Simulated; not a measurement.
# Magnons of Ni₃Pt

Ni₃Pt in the cubic space group Pm3̄m, a = 3.625 Å. Magnons computed with PBEsol, from exchange couplings between the atomic moments.

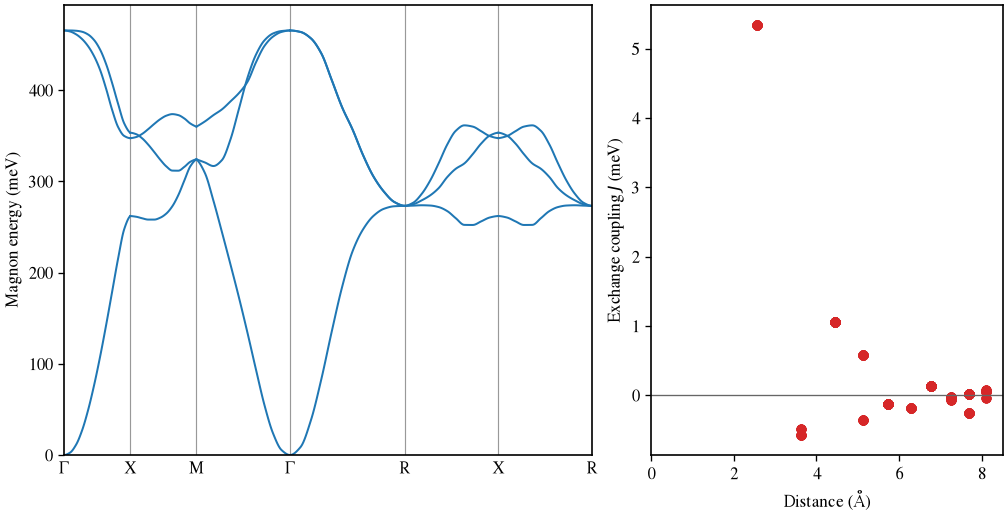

The order computed is ferromagnetic, with moments of 0.67 μB on Ni and 0.31 μB on Pt. Of the magnetic orders that were compared for this material it has the lowest energy; the real crystal may still order differently. The energies reach up to 465.4 meV, at Γ. From Γ towards X the energy starts as the square of the wavevector, as it should in a ferromagnet. The right-hand panel shows the strongest couplings. The largest, 5.3 meV between Ni atoms 2.56 Å apart, favours parallel moments. Energies are minus the sum of J e·e′ over all pairs, each counted twice, with unit vectors e. Spin–orbit coupling, which would open a small gap at Γ, and the damping by electron–hole excitations are left out. In a metal that damping can wash out the upper part of the spectrum.

The run says nothing on whether this crystal structure is the stable one.

The run (SCF, exchange couplings and bands, from a saved state, PBEsol, spin-polarised, Ni3Pt, 4 atoms, k-mesh 12×12×12, cutoff 420 eV) took 25 min on 4 threads of Arm Neoverse V1, shared host. The earlier runs whose files it reads are not counted.
